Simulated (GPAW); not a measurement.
# ZnBr₂: electron bands

ZnBr₂, trigonal, space group R3̄m (No. 166), a = 3.809 Å and c = 22.056 Å. The plot shows bands taken from an LDA calculation by GPAW (a plane-wave cutoff of 600 eV). Dots are the computed points. Zero is the top of the valence band.

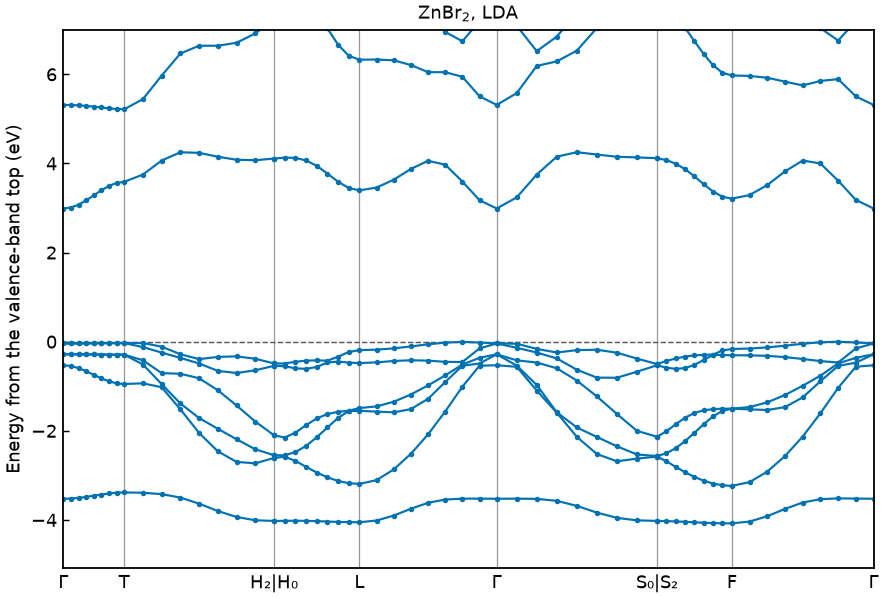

## Questions

1. Where on the path is the highest filled state?
2. Where is the bottom of the conduction band?
3. Is the gap on this path direct, and how large is it?

## Answers

1. Between Γ and F (about 25 % of the way from Γ). Another maximum, between Γ and L (about 25 % of the way from Γ), lies only 4 meV lower.
2. At Γ.
3. Indirect, 2.99 eV; the smallest vertical gap is 3.03 eV.

Gaps from LDA tend to fall short of measured ones, often by a third or more. Spin–orbit coupling isn't included. Whether ZnBr₂ takes this structure at room conditions isn't tested here.

Wall times in the study that this comes from, which may hold more runs than are used here (GPAW, LDA, ZnBr2, 3 atoms, cutoff 600 eV), all on 4 MPI ranks of Arm Neoverse V1, shared host:

| run | k-mesh | wall time |
| --- | --- | --- |
| SCF | 8×8×8 | 64 s |
| bands | – | 60 s |

Each time is that of one step. Some steps read the files of earlier runs, which need not all be listed here.
